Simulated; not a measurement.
Consider BaMn2Sb2, space group I4/mmm.

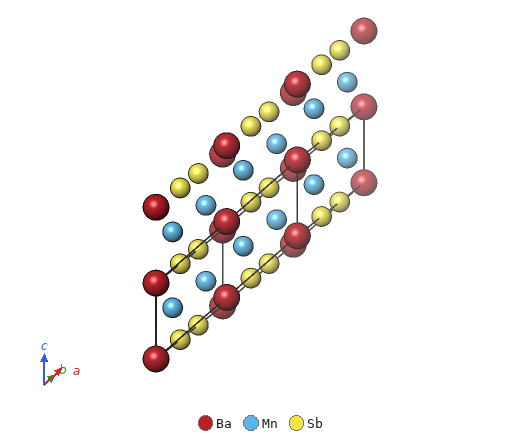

The structure (barium red, manganese blue, antimony yellow). 1×1×2 cells are drawn. Some periodic images of atoms are drawn too.

```xyz
10
Lattice="-4.5303 4.5303 12.9438 0.0000 0.0000 12.9438 0.0000 4.5303 0.0000" Properties=species:S:1:pos:R:3 pbc="T T T"
Ba    0.0000    0.0000    0.0000
Ba   -2.2652    2.2652    6.4719
Mn    0.0000    2.2652    3.2360
Mn   -2.2652    4.5303    9.7079
Mn   -2.2652    4.5303   16.1798
Mn    0.0000    2.2652    9.7079
Sb    0.0000    0.0000    8.2353
Sb   -2.2652    2.2652   14.7072
Sb    0.0000    0.0000    4.7085
Sb   -2.2652    2.2652   11.1804
```

Method: PBE; plane-wave spin-polarised DFT, collinear, default PAW files, self-consistent single point. Settings: cutoff 420 eV, 5×10×10 k-mesh, Fermi-Dirac occupations, smearing width 0.1 eV, initial order antiferro q=(1/2,1/2,1/2) +-+-, supercell matrix ([2, 0, 0], [1, 1, 0], [1, 0, 1]), start orbitals atoms, starting moments 0 0 3.5 -3.5 3.5 -3.5 0 0 0 0 μB. Functional: PBE. The cell is a computed entry of a database, at its computed volume; whether it is the phase that this substance takes at low temperature was not checked, so the results belong to this structure alone.

In doubt: warnings of the run leave room for a lower electronic state, so energies may not be the lowest and differences between runs may mislead.

Give the site moment at this level of theory.

Opposed moments of equal size cancel, so the cell has no net moment. Symmetry leaves 3 kinds of site among the 10 atoms, and equivalent atoms carry values of equal size. Of the site moment by atom, the largest in size is 3.59 μB, on Mn3.

Site moment by atom:

| atom | site moment (μB) |
| --- | --- |
| Ba1 | 0.00 |
| Ba2 | 0.00 |
| Mn3 | 3.59 |
| Mn4 | -3.59 |
| Mn5 | 3.59 |
| Mn6 | -3.59 |
| Sb7 | 0.05 |
| Sb8 | -0.05 |
| Sb9 | -0.05 |
| Sb10 | 0.05 |

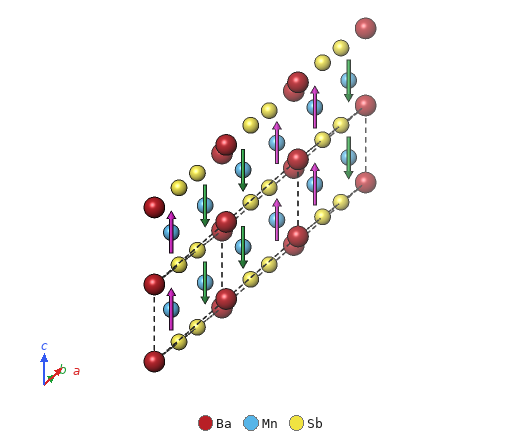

Site moment as arrows, the longest 3.59 μB. Up and down stand for the sign. Arrows give size and sign along the axis of quantisation, drawn up and down the page. The two directions have two colours. 1×1×2 cells are drawn.

Measured cost: 67 s on 4 threads of Arm Neoverse V1, shared host (SCF, PBE, spin-polarised, BaMn2Sb2, 10 atoms, k-mesh 5×10×10, cutoff 420 eV).

[Logs and program files are shortened in this print: banners, set-up blocks, solver, clock and traceback lines can be left out without a mark of their own.]

[Logs are printed without paths, hosts, clocks, repeated set-up lines and the standing remarks that a program may print on its own settings, such as how far it seeks lower states.]

[Hosts, paths, dates, database ids (printed as entryN), source tags and the programs' standing remarks are cut or masked in the printed files.]

[Where a cell is said to come from a database of computed structures, the database is the Materials Project.]
